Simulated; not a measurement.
## Single-point calculation of HfCd

System: HfCd (4 atoms in the cell).
Method: DFT PBEsol, scalar-relativistic, plane waves, PAW, no spin polarisation.

The structure derives from a Materials Project entry. Figures and captions count atoms from 1; the log counts them from 0 in places.

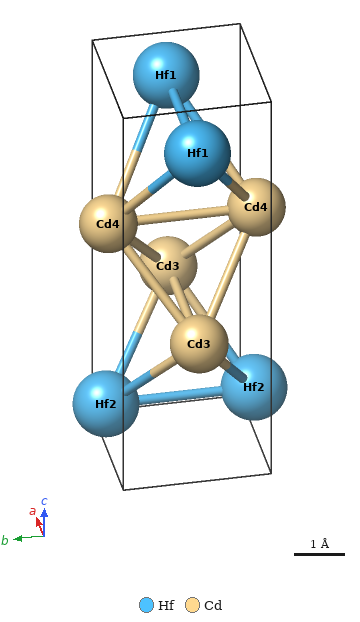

Figure 1. The input geometry (ball-and-stick view of the cell of the calculation, seen at an oblique angle; atoms are numbered from 1 in the order of the input). Near neighbours in the crystal (not all of them lie inside the picture): Hf has 4 Cd at 3.03 to 3.26 Å and 8 Hf at 3.03 to 3.07 Å; Cd has 8 Cd at 3.02 to 3.05 Å and 4 Hf at 3.03 to 3.26 Å.

### Summary

```csv
quantity,value
outcome,converged
space group (tolerance 0.01 Å),P2₁ (4)
electrons treated,92
free energy,−47564.5693 eV
Fermi energy,18.342 eV
gap on the k-point mesh,none (metallic)
pressure,0.39 GPa
largest force (length of the vector),0.334 eV/Å
hardware,"4 threads of Arm Neoverse N1, 98 GiB of memory available, shared host"
wall time,72 s (CPU time 4.7 min)
peak memory,1.2 GiB
```

### Notes

Spin–orbit coupling is left out, which matters for Hf.

### Input
```yaml
crystal:
  lattice:
    - [3.05299579, 0.0, 0.0]
    - [0.0, 3.05299579, 0.0]
    - [0.0, 0.0, 8.8463085485]
  atoms:
    - { symbol: Hf, position: [0.0255803721, 0.4936783404, 0.8779614946] }
    - { symbol: Hf, position: [0.5255803721, 0.0063216596, 0.1220385054] }
    - { symbol: Cd, position: [-0.0406158438, 0.4957068154, 0.3797148296] }
    - { symbol: Cd, position: [0.4593841562, 0.0042931846, 0.6202851704] }
basis:
  ecutwfc: 420
kpoints:
  mp_grid: { grid: [14, 14, 6] }
hamiltonian:
  xc: pbesol
  pseudopotentials: { kind: paw }
scf:
  occupations: { method: gaussian, width: 0.15 }
output:
  forces: true
  stress: true
  eigenvalues: true
```

Command:
```bash
dft run input.yaml --threads 4 --pin off --max-ram 8192MiB --backend cpu --events-out ev --progress --plain --runs-dir out
```

### Log
```
Engine: dft, aarch64-unknown-linux-gnu
Pseudopotentials: kind: paw
Pseudopotential: Hf, paw, valence charge 26, recommended cutoff 420 eV (normal), Hf.paw
Pseudopotential: Cd, paw, valence charge 20, recommended cutoff 420 eV (normal), Cd.paw
Functional definition: PBEsol
  exchange = pbesol_x
  correlation = pbesol_c
Crystal: 4 atoms, lattice volume = 82.455 Å³
Basis set: ecut = 420 eV, 1597 PW (Γ), exchange–correlation on 48×48×120 points (8 copies of the dense FFT grid, shifted against one another)
Bands: 56, of which v1, the nominal top of the filled ones, is band 46 counted from 1 (45 counted from 0)
Symmetry: 2 space group operations
Space group: P21 (ITA 4), of the structure as read, at distance tolerance 4.4e-5 Å
k-points: 352 of 1176 (time reversal used)
Non-local potential: Hf, projectors of the file, l = 0: 3, l = 1: 2, l = 2: 2, l = 3: 3
Non-local potential: Cd, projectors of the file, l = 0: 3, l = 1: 2, l = 2: 2, l = 3: 1
PAW form: soft (Blöchl's): semilocal exchange-correlation on the pseudo side does not see the compensation charge
PAW frozen core: Hf, regenerated for the run's functional, and the local potential with it (the file was generated under x = pbe(κ = 0.804, μ = 0.2195149727645171), c = pbe(β = 0.06672455060314922))
PAW frozen core: Cd, regenerated for the run's functional, and the local potential with it (the file was generated under x = pbe(κ = 0.804, μ = 0.2195149727645171), c = pbe(β = 0.06672455060314922))
PAW one-centre angular grid: Hf, 590 points (default); XC on 64 Gauss nodes
PAW one-centre angular grid: Cd, 590 points (default); XC on 64 Gauss nodes
Initial density: superposition of atomic densities (neutral atoms: chi_scale 0, normalization atom), corrected by the library's trained network
Initial wavefunctions: pseudopotential atomic-orbital guess
Functional: x = pbesol(κ = 0.804, μ = 0.12345679012345678), c = pbesol(β = 0.046)
SCF iter   1: F=—  HF=-47564.578462 eV  |F-HF|=—  |Δ(HF+E_count)|=         —  Δρ=6.97e-3  dr2=3.83e-2  ethr=1.77e-3  ⟨swp⟩=5.6  Hψ=60807  notcnv=0  defer=20
preconditioner: auto → Kerker (q_TF=auto, 2.779 Å⁻¹)  [metal: Δε(μ)=0.004 eV  Ē_g=16.055 eV  σ=0.150 eV  W_gap=0.01  n_scr=26 (ndim 8)  ℏωp=34.7 eV  f_vac=0.000  D(μ)=2.74/eV (n_scr^D=18)]
SCF iter   2: F=—  HF=-47564.570577 eV  |F-HF|=—  |Δ(HF+E_count)|=   7.89e-3  Δρ=2.91e-3  dr2=7.00e-3  ethr=4.17e-5  ⟨swp⟩=2.0  Hψ=27078  notcnv=0  defer=20
SCF iter   3: F=—  HF=-47564.569404 eV  |F-HF|=—  |Δ(HF+E_count)|=   1.17e-3  Δρ=1.11e-3  dr2=9.36e-4  ethr=7.61e-6  ⟨swp⟩=2.0  Hψ=22458  notcnv=0  defer=20
SCF iter   4: F=—  HF=-47564.569299 eV  |F-HF|=—  |Δ(HF+E_count)|=   1.05e-4  Δρ=2.31e-4  dr2=4.84e-5  ethr=1.02e-6  ⟨swp⟩=2.0  Hψ=24311  notcnv=0  defer=20
SCF iter   5: F=—  HF=-47564.569298 eV  |F-HF|=—  |Δ(HF+E_count)|=   1.27e-6  Δρ=1.18e-4  dr2=1.02e-5  ethr=5.26e-8  ⟨swp⟩=2.2  Hψ=32380  notcnv=0  defer=20
SCF iter   6: F=—  HF=-47564.569279 eV  |F-HF|=—  |Δ(HF+E_count)|=   1.93e-5  Δρ=4.30e-5  dr2=1.64e-6  ethr=1.10e-8  ⟨swp⟩=2.8  Hψ=32791  notcnv=0  defer=20
SCF iter   7: F=—  HF=-47564.569278 eV  |F-HF|=—  |Δ(HF+E_count)|=   2.33e-7  Δρ=8.14e-6  dr2=8.28e-8  ethr=1.09e-10  ⟨swp⟩=8.1  Hψ=97644  notcnv=0
SCF iter   8: F=-47564.569278 eV  HF=-47564.569278 eV  |F-HF|=3.86e-9  |Δ(HF+E_count)|=   9.23e-8  Δρ=2.29e-6  dr2=7.27e-9  ethr=9.00e-11  ⟨swp⟩=4.9  Hψ=67565  notcnv=0
SCF 1 converged in 8 iterations: F = -47564.569278 eV  dr2 = 7.27e-9
  greatest PAW one-centre occupation: 1.000 electrons in one spin orbital (limit 2), on the Cd atom at site 3 (counted from 0), in its partial waves of l = 0
```

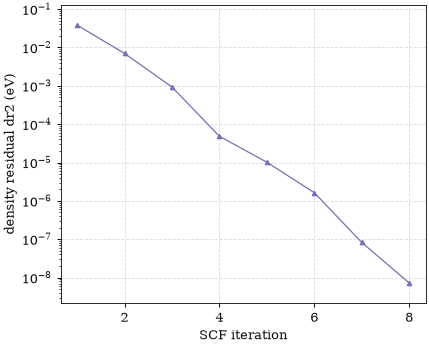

Figure 2. Convergence of the self-consistent field: density residual dr2 against the SCF iteration. The residual falls at every step.

```
SCF converged after 8 iterations
Free energy (F): -47564.569278 eV
Harris-Foulkes:  -47564.569278 eV  (|F-HF|=3.86e-9)
Internal energy: -47564.538513 eV  (E = F + TS)
E sigma→0 (E₀):  -47564.553895 eV
Entropy (-TS):   -0.030766 eV (-7.691 meV/atom)
Fermi energy:    18.342241 eV
--- Per-component energies (eV) ---
  E_band       = -636.688095
  E_kinetic    = 1861.410852
  E_local      = -16014.947141  (includes V_loc(G=0)·N_el)
  E_nonlocal   = -2408.298116
  E_hartree    = 7568.909226
  E_xc         = -949.462903
  E_vxc        = -978.117907  (∫ρ·V_xc dr)
  E_paw        = -21638.075600  (= ΣΔE_a)
  E_vpaw       = 1765.452261  (= ΣTr[D̂ρ^β])
  E_aug_tail   = 0.000021  (compensation charges beyond the density's cutoff)
  E_ewald      = -15987.260955
  E_core_change = 3.186103  (= ΣΔE_core)
  E_smearing   = -0.030766  (= −TS)
  E_closure    = -0.000000  (closes the sum)
  Σ components = -47564.569278   (vs F -47564.569278, Δ=0.00e0)
--- Forces (eV/Å), atoms counted from 1 ---
  atom   1  Hf    -0.29008310     0.15293377     0.06285855
  atom   2  Hf    -0.29008310    -0.15293377    -0.06285855
  atom   3  Cd     0.29008466     0.06640467     0.05940376
  atom   4  Cd     0.29008466    -0.06640467    -0.05940376
  max |Σ_I F_I| component: 3.12e-6 eV/Å
--- Stress (GPa, compression-positive) ---
        0.092549       0.000000       0.000000
        0.000000       0.326294       0.016725
        0.000000       0.016725       0.739437
  P = ⅓ Tr σ = 0.3861 GPa (3.861 kbar)
--- Band table (eV; the first three rows and the last of 352) ---
  k-point 0: bands = ["-84.4013", "-84.3982", "-45.4859", "-45.4722", "-45.4667", "-45.4558", "-45.4510", "-45.4496", "-43.4538", "-43.3888", "-12.4056", "-11.9175", "-11.9162", "-11.8810", "-11.7174", "-11.7174", "6.5785", "6.6009", "6.6009", "6.6045", "6.6134", "6.6209", "6.6222", "6.6226", "6.6325", "6.6389", "6.6391", "6.6608", "6.6681", "6.6684", "8.7030", "8.8691", "9.1170", "9.4758", "9.5211", "9.5251", "9.7994", "9.9438", "10.0987", "10.1046", "10.1776", "12.4372", "12.6962", "16.0178", "16.4757", "18.3243", "18.8515", "20.5875", "20.6037", "20.9667", "23.2410", "23.2702", "23.3139", "24.5015", "24.6086", "26.5995"]
  k-point 1: bands = ["-84.4013", "-84.3982", "-45.4859", "-45.4722", "-45.4667", "-45.4558", "-45.4510", "-45.4496", "-43.4538", "-43.3888", "-12.4056", "-11.9175", "-11.9162", "-11.8810", "-11.7174", "-11.7174", "6.5785", "6.6009", "6.6009", "6.6046", "6.6134", "6.6208", "6.6223", "6.6225", "6.6325", "6.6389", "6.6391", "6.6608", "6.6681", "6.6684", "8.7032", "8.8703", "9.1167", "9.4772", "9.5214", "9.5252", "9.8545", "9.9437", "10.0984", "10.1048", "10.1776", "11.8597", "13.3445", "15.9732", "16.4765", "18.3228", "18.6347", "20.6013", "20.6155", "20.9656", "23.1752", "23.2127", "23.3123", "24.5015", "24.9458", "26.7856"]
  k-point 2: bands = ["-84.4013", "-84.3982", "-45.4859", "-45.4722", "-45.4667", "-45.4558", "-45.4510", "-45.4496", "-43.4538", "-43.3888", "-12.4056", "-11.9175", "-11.9162", "-11.8811", "-11.7174", "-11.7174", "6.5786", "6.6009", "6.6009", "6.6047", "6.6134", "6.6206", "6.6223", "6.6225", "6.6324", "6.6389", "6.6391", "6.6608", "6.6680", "6.6683", "8.7036", "8.8728", "9.1163", "9.4786", "9.5220", "9.5256", "9.9437", "9.9958", "10.0979", "10.1083", "10.1776", "11.3182", "14.0637", "15.8272", "16.4783", "18.2181", "18.3206", "20.6299", "20.6399", "20.9646", "23.0490", "23.1053", "23.3117", "24.5016", "25.6931", "27.2491"]
  k-point 351: bands = ["-84.3970", "-84.3970", "-45.4943", "-45.4943", "-45.4798", "-45.4798", "-45.4604", "-45.4604", "-43.3554", "-43.3554", "-12.5104", "-12.5104", "-12.1891", "-12.1891", "-12.0061", "-12.0061", "6.5956", "6.5956", "6.6064", "6.6064", "6.6112", "6.6112", "6.6283", "6.6283", "6.6346", "6.6346", "6.6472", "6.6472", "6.6620", "6.6620", "8.8506", "8.8506", "8.8660", "8.8660", "9.7921", "9.7921", "9.9824", "9.9824", "10.4206", "10.4206", "15.4663", "15.4663", "16.8796", "16.8796", "17.6336", "17.6336", "20.2499", "20.2499", "21.1423", "21.1423", "22.3579", "22.3579", "22.6891", "22.6891", "24.2722", "24.2722"]
```

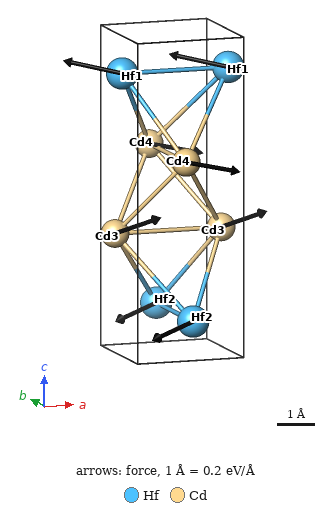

Figure 3. Forces on the atoms as black arrows (ball-and-stick view of the cell of the calculation, seen slightly off an axis; atoms are numbered from 1 in the order of the input). The largest act on Hf1, Hf2 (0.33 eV/Å); Cd3, Cd4 (0.30 eV/Å). The geometry is not a stationary point of this energy.
